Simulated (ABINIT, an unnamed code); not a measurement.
# CdH2O2 (P-3m1): changed settings of a GW run in ABINIT

A base run on CdH2O2 (P-3m1), then changed inputs.

Main program and level: ABINIT 10.8.3; PBEsol and many-body steps on it, plane waves.

## Step 1: Set-up

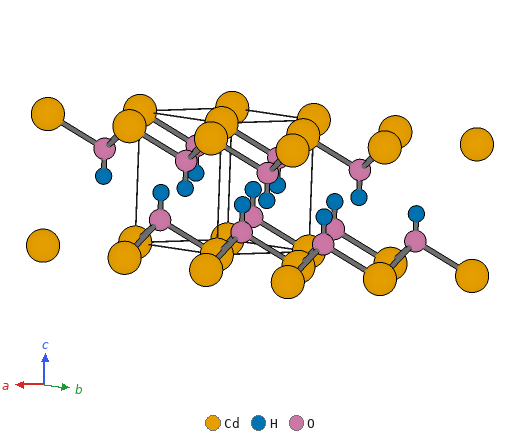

The cell as given, from a free direction (cadmium orange, hydrogen blue, oxygen pink). 2×3×1 cells are drawn. Bonds to atoms that aren't drawn are left out. Some periodic images of atoms are drawn too.

The cell and positions are those that the Materials Project relaxed with its own functionals (PBE, PBE+U or r2SCAN), kept fixed.

## Step 2: Screening, 3×3×2 mesh, 49 bands, screening to 114.3 eV

This step: ABINIT 10.8.3; RPA screening on PBEsol, plane waves, norm-conserving pseudopotentials.

The RPA dielectric matrix is built and inverted for each q.

The input, run.abi:

```
acell 3*1.0 Angstrom
rprim 
  3.515525964753 0.000000000011 0.000000000000
  -1.757762982386 3.044534793135 0.000000000000
  0.000000000000 0.000000000000 4.642979290000
ntypat 3
znucl 48 1 8
natom 5
typat 1 2 2 3 3
xred 
  0.000000000000 0.000000000000 0.000000000000
  0.666666666667 0.333333333333 0.550960720000
  0.333333333333 0.666666666667 0.449039280000
  0.666666666667 0.333333333333 0.759372000000
  0.333333333333 0.666666666667 0.240628000000
pp_dirpath "pseudos"
pseudos "Cd.upf, H.upf, O.upf"
ecut 47
ngkpt 3 3 2
nshiftk 1
shiftk 0 0 0
kptopt 1
chksymbreak 0
istwfk *1
occopt 1
irdwfk 1
optdriver 3
nband 49
ecuteps 4.2
inclvkb 2
awtr 1
symchi 1
indata_prefix "in"
outdata_prefix "out"
tmpdata_prefix "tmp"
```

Started as:

```console
$ OMP_NUM_THREADS=1 mpirun -n 4 abinit run.abi > log
```

What it wrote:

```text
.Version 10.8.3 of ABINIT. v10.8.2 released Aug 2026.

 Symmetries : space group P-3 m 1 (#164); Bravais hP (primitive hexag.)
[... echo of the input left out ...]
== DATASET  1 ==================================================================
-   mpi_nproc: 4, omp_nthreads: 1 (-1 if OMP is not activated)

--- !DatasetInfo
iteration_state: {dtset: 1, }
dimensions: {natom: 5, nkpt: 6, mband: 49, nsppol: 1, nspinor: 1, nspden: 1, mpw: 5160, }
cutoff_energies: {ecut:  47.0, pawecutdg:  -1.0, }
electrons: {nelect:   3.40000000E+01, charge:   0.00000000E+00, occopt:   1.00000000E+00, tsmear:   1.00000000E-02, }

 SCREENING: Calculation of the susceptibility and dielectric matrices

 Based on a program developped by R.W. Godby, V. Olevano, G. Onida, and L. Reining.
 Incorporated in ABINIT by V. Olevano, G.-M. Rignanese, and M. Torrent.
.Using double precision arithmetic ; gwpc =  8

[... cell and pseudopotentials left out ...]
--------------------------------------------------------------------------------

 ==== K-mesh for the wavefunctions ====
 Number of points in the irreducible wedge :     6
[... list of points left out ...]
 Together with 12 symmetry operations and time-reversal symmetry
 yields    18 points in the full Brillouin Zone.

 ==== Q-mesh for the screening function ====
 Number of points in the irreducible wedge :     6
[... list of points left out ...]
 Together with 12 symmetry operations and time-reversal symmetry
 yields    18 points in the full Brillouin Zone.

 setmesh: FFT mesh size selected  =    24x   24x   36
          total number of points  =        20736

 vcoul_init : cutoff-mode = AUXILIARY_FUNCTION
 q-points for optical limit:   1
     1)      0.000010    0.000020    0.000030

- screening: taking advantage of time-reversal symmetry
- Maximum band index for partially occupied states nbvw = 17
- Remaining bands to be divided among processors   nbcw = 32
- Number of bands treated by each node ~8

 Number of electrons calculated from density =   34.0000; Expected =   34.0000
 average of density, n =  0.101385
 r_s =    1.3304
 omega_plasma =   30.7145 [eV]

 calculating chi0 at frequencies [eV] :
  1    0.000000E+00    0.000000E+00
  2    0.000000E+00    3.071445E+01

--------------------------------------------------------------------------------
  q-point number  1        q = ( 0.000000, 0.000000, 0.000000) [r.l.u.]
--------------------------------------------------------------------------------
[... chi0 elements left out ...]
 For q-point:  0.000010 0.000020 0.000030
  dielectric constant =   3.9088
  dielectric constant without local fields =   4.1180

  Average fulfillment of the sum rule on Im[epsilon] for q-point    1 :     31.93  [%]
[... wings left out ...]
  q-point number  2        q = ( 0.333333, 0.000000, 0.000000) [r.l.u.]
--------------------------------------------------------------------------------
[... chi0 elements left out ...]
  Average fulfillment of the sum rule on Im[epsilon] for q-point    2 :     40.91  [%]

 [... 4 further q-points ...]
```

It took 6.3 s on 4 MPI ranks of Arm Neoverse V2, shared host; peak memory 0.65 GiB.

Numbers from this step:

- ε∞ with local fields, on this mesh, along the program's q direction: 3.909
- the same without local fields: 4.118
- plasma frequency: 30.71 eV
- plane waves in the screening matrix: 135

Local fields lower ε∞ by 5 %. On a Γ-centred mesh this coarse the value itself is usually too large, while a short band sum pulls it down.

## Step 3: Base

The self-energy is evaluated for the states that the input lists, and the levels follow from it, in one-shot runs by the linearised quasiparticle equation.

This step: G0W0 on PBEsol, plane waves, norm-conserving pseudopotentials.

Changes to run.abi since step 2:

```diff
@@ -26,8 +26,17 @@
 irdwfk 1
-optdriver 3
+optdriver 4
 nband 49
+gwcalctyp 0
+ecutsigx 47
+symsigma 1
+nkptgw 2
+kptgw 
+  0.0000000000 0.0000000000 0.5000000000
+  0.0000000000 0.0000000000 0.0000000000
+bdgw 
+  16 19
+  16 19
 ecuteps 4.2
-inclvkb 2
-awtr 1
-symchi 1
+irdscr 1
+ppmodel 1
 indata_prefix "in"
```

What it wrote:

```text
.Version 10.8.3 of ABINIT. v10.8.2 released Aug 2026.

 Symmetries : space group P-3 m 1 (#164); Bravais hP (primitive hexag.)
[... echo of the input left out ...]
== DATASET  1 ==================================================================
-   mpi_nproc: 4, omp_nthreads: 1 (-1 if OMP is not activated)

--- !DatasetInfo
iteration_state: {dtset: 1, }
dimensions: {natom: 5, nkpt: 6, mband: 49, nsppol: 1, nspinor: 1, nspden: 1, mpw: 5160, }
cutoff_energies: {ecut:  47.0, pawecutdg:  -1.0, }
electrons: {nelect:   3.40000000E+01, charge:   0.00000000E+00, occopt:   1.00000000E+00, tsmear:   1.00000000E-02, }

 SIGMA: Calculation of the GW corrections

 Based on a program developped by R.W. Godby, V. Olevano, G. Onida, and L. Reining.
 Incorporated in ABINIT by V. Olevano, G.-M. Rignanese, and M. Torrent.
.Using double precision arithmetic ; gwpc =  8

[... cell and pseudopotentials left out ...]
--------------------------------------------------------------------------------

 ==== K-mesh for the wavefunctions ====
 Number of points in the irreducible wedge :     6
[... list of points left out ...]
 Together with 12 symmetry operations and time-reversal symmetry
 yields    18 points in the full Brillouin Zone.

 ==== Q-mesh for screening function ====
 Number of points in the irreducible wedge :     6
[... list of points left out ...]
 Together with 12 symmetry operations and time-reversal symmetry
 yields    18 points in the full Brillouin Zone.

 vcoul_init : cutoff-mode = AUXILIARY_FUNCTION
 q-points for optical limit:   1
     1)      0.000010    0.000020    0.000030
 setmesh: FFT mesh size selected  =    36x   36x   60
          total number of points  =        77760

 Number of electrons calculated from density =   34.0000; Expected =   34.0000
 average of density, n =  0.101385
 r_s =    1.3304
 omega_plasma =   30.7145 [eV]

 === KS Band Gaps ===
  >>>> For spin  1
   Minimum direct gap =   1.9829 [eV], located at k-point      :   0.0000  0.0000  0.0000
   Fundamental gap    =   1.7039 [eV], Top of valence bands at :   0.0000  0.0000  0.5000
                                       Bottom of conduction at :   0.0000  0.0000  0.0000
 SIGMA fundamental parameters:
 PLASMON POLE MODEL  1
 number of plane-waves for SigmaX                 5133
 number of plane-waves for SigmaC and W            135
 number of plane-waves for wavefunctions          5133
 number of bands                                    49
 number of independent spin polarizations            1
 number of spinorial components                      1
 number of k-points in IBZ                           6
 number of q-points in IBZ                           6
 number of symmetry operations                      12
 number of k-points in BZ                           18
 number of q-points in BZ                           18
 number of frequencies for dSigma/dE                 9
 frequency step for dSigma/dE [eV]                0.25
 number of omega for Sigma on real axis              0
 max omega for Sigma on real axis  [eV]           0.00
 zcut for avoiding poles [eV]                     0.10

 EPSILON^-1 parameters (SCR file):
 dimension of the eps^-1 matrix on file            135
 dimension of the eps^-1 matrix used               135
 number of plane-waves for wavefunctions          5133
 number of bands                                    49
 number of q-points in IBZ                           6
 number of frequencies                               2
 number of real frequencies                          1
 number of imag frequencies                          1

 matrix elements of self-energy operator (all in [eV])

 Perturbative Calculation

--- !SelfEnergy_ee
iteration_state: {dtset: 1, }
kpoint     : [   0.000,    0.000,    0.500, ]
spin       : 1
KS_gap     :    4.351
QP_gap     :    6.048
Delta_QP_KS:    1.697
data: !SigmaeeData |
     Band     E0 <VxcDFT>   SigX SigC(E0)      Z dSigC/dE  Sig(E)    E-E0       E
       16   3.042 -21.600 -27.187   4.959   0.793  -0.262 -22.098  -0.498   2.544
       17   3.042 -21.600 -27.187   4.959   0.793  -0.262 -22.098  -0.498   2.544
       18   7.393 -10.891  -6.212  -3.265   0.849  -0.178  -9.692   1.199   8.592
       19   7.401 -15.175 -10.155  -2.955   0.835  -0.198 -13.451   1.724   9.125

--- !SelfEnergy_ee
iteration_state: {dtset: 1, }
kpoint     : [   0.000,    0.000,    0.000, ]
spin       : 1
KS_gap     :    1.983
QP_gap     :    3.719
Delta_QP_KS:    1.736
data: !SigmaeeData |
     Band     E0 <VxcDFT>   SigX SigC(E0)      Z dSigC/dE  Sig(E)    E-E0       E
       16   2.763 -21.231 -26.899   4.954   0.792  -0.262 -21.796  -0.565   2.197
       17   2.763 -21.231 -26.899   4.954   0.792  -0.262 -21.796  -0.565   2.197
       18   4.745 -12.230  -7.885  -2.963   0.847  -0.181 -11.060   1.171   5.916
       19   9.234  -9.581  -4.726  -3.411   0.856  -0.169  -8.345   1.236  10.470

== END DATASET(S) ==============================================================
================================================================================

 -outvars: echo values of variables after computation  --------
           etotal      0.0000000000E+00
            nband          49
             nkpt           6
          spgroup         164
 [... the other variables as echoed above ...]

 Calculation completed.
```

The job ended after 3 s (4 MPI ranks; peak memory 0.16 GiB; 12 s of CPU time).

Numbers from this step:

```
G0W0 gap on the points computed              : 3.372 eV
starting gap on the mesh                     : 1.704 eV
k of the valence top                         : 0, 0, 0.5
k of the conduction bottom                   : 0, 0, 0
Z at the valence top                         : 0.793
Z at the conduction bottom                   : 0.847
least direct G0W0 gap on the computed points : 3.719 eV
```

The gap on the mesh goes from 1.70 eV to 3.37 eV, a correction of +1.67 eV.

## Step 4: Exchange cutoff

Changes to run.abi since step 3:

```diff
@@ -29,3 +29,3 @@
 gwcalctyp 0
-ecutsigx 47
+ecutsigx 7
 symsigma 1
```

What it wrote:

```text
.Version 10.8.3 of ABINIT. v10.8.2 released Aug 2026.

 Symmetries : space group P-3 m 1 (#164); Bravais hP (primitive hexag.)
[... echo of the input left out ...]
== DATASET  1 ==================================================================
-   mpi_nproc: 4, omp_nthreads: 1 (-1 if OMP is not activated)

--- !DatasetInfo
iteration_state: {dtset: 1, }
dimensions: {natom: 5, nkpt: 6, mband: 49, nsppol: 1, nspinor: 1, nspden: 1, mpw: 5160, }
cutoff_energies: {ecut:  47.0, pawecutdg:  -1.0, }
electrons: {nelect:   3.40000000E+01, charge:   0.00000000E+00, occopt:   1.00000000E+00, tsmear:   1.00000000E-02, }

 SIGMA: Calculation of the GW corrections

 Based on a program developped by R.W. Godby, V. Olevano, G. Onida, and L. Reining.
 Incorporated in ABINIT by V. Olevano, G.-M. Rignanese, and M. Torrent.
.Using double precision arithmetic ; gwpc =  8

[... cell and pseudopotentials left out ...]
--------------------------------------------------------------------------------

 ==== K-mesh for the wavefunctions ====
 Number of points in the irreducible wedge :     6
[... list of points left out ...]
 Together with 12 symmetry operations and time-reversal symmetry
 yields    18 points in the full Brillouin Zone.

 ==== Q-mesh for screening function ====
 Number of points in the irreducible wedge :     6
[... list of points left out ...]
 Together with 12 symmetry operations and time-reversal symmetry
 yields    18 points in the full Brillouin Zone.

 vcoul_init : cutoff-mode = AUXILIARY_FUNCTION
 q-points for optical limit:   1
     1)      0.000010    0.000020    0.000030
 setmesh: FFT mesh size selected  =    25x   25x   40
          total number of points  =        25000

 Number of electrons calculated from density =   34.0000; Expected =   34.0000
[...]
number of omega for Sigma on real axis              0
 max omega for Sigma on real axis  [eV]           0.00
 zcut for avoiding poles [eV]                     0.10

 EPSILON^-1 parameters (SCR file):
 dimension of the eps^-1 matrix on file            135
 dimension of the eps^-1 matrix used               135
 number of plane-waves for wavefunctions          5133
 number of bands                                    49
 number of q-points in IBZ                           6
 number of frequencies                               2
 number of real frequencies                          1
 number of imag frequencies                          1

 matrix elements of self-energy operator (all in [eV])

 Perturbative Calculation

--- !SelfEnergy_ee
iteration_state: {dtset: 1, }
kpoint     : [   0.000,    0.000,    0.500, ]
spin       : 1
KS_gap     :    4.351
QP_gap     :    4.986
Delta_QP_KS:    0.635
data: !SigmaeeData |
     Band     E0 <VxcDFT>   SigX SigC(E0)      Z dSigC/dE  Sig(E)    E-E0       E
       16   3.042 -21.600 -25.386   4.959   0.793  -0.262 -20.671   0.930   3.971
       17   3.042 -21.600 -25.386   4.959   0.793  -0.262 -20.671   0.930   3.971
       18   7.393 -10.891  -5.781  -3.265   0.849  -0.178  -9.326   1.565   8.958
[...]
--- !SelfEnergy_ee
iteration_state: {dtset: 1, }
kpoint     : [   0.000,    0.000,    0.000, ]
spin       : 1
KS_gap     :    1.983
QP_gap     :    2.767
Delta_QP_KS:    0.784
data: !SigmaeeData |
     Band     E0 <VxcDFT>   SigX SigC(E0)      Z dSigC/dE  Sig(E)    E-E0       E
[...]
18   4.745 -12.230  -7.355  -2.963   0.847  -0.181 -10.611   1.619   6.365
       19   9.234  -9.581  -4.439  -3.411   0.856  -0.169  -8.100   1.481  10.715

== END DATASET(S) ==============================================================
================================================================================

 -outvars: echo values of variables after computation  --------
           etotal      0.0000000000E+00
            nband          49
             nkpt           6
          spgroup         164
 [... the other variables as echoed above ...]

 Calculation completed.
```

Run time: 2.8 s. Hardware: 4 MPI ranks; peak memory 0.15 GiB; 11 s of CPU time.

This step gave:

| Item | Value |
| --- | --- |
| G0W0 gap on the points computed | 2.394 eV |
| starting gap on the mesh | 1.704 eV |
| k of the valence top | 0, 0, 0.5 |
| k of the conduction bottom | 0, 0, 0 |
| Z at the valence top | 0.793 |
| Z at the conduction bottom | 0.847 |
| least direct G0W0 gap on the computed points | 2.767 eV |

(Part 1 of 2 ends here.)

[Paths, hosts, dates, memory and timing lines, banners, echoed tables and standing remarks are left out of the program output.]

[Logs are printed without paths, hosts, clocks, repeated set-up lines and the standing remarks that a program may print on its own settings, such as how far it seeks lower states.]

[Runs of the session that timed out or met a known fault of the program may be left out.]

[Hosts, paths, dates, database ids (printed as entryN), source tags and the programs' standing remarks are cut or masked in the printed files.]

[G0W0 gaps are taken among the corrected bands and points alone; a level outside them can change the order at an edge.]

[Where the unnamed code stands beside ABINIT at settings called matched, ABINIT's density can come from a denser mesh and the files from another edition; pairs whose starting gaps differed by over 0.03 eV were left out, so agreement reads better than it is.]
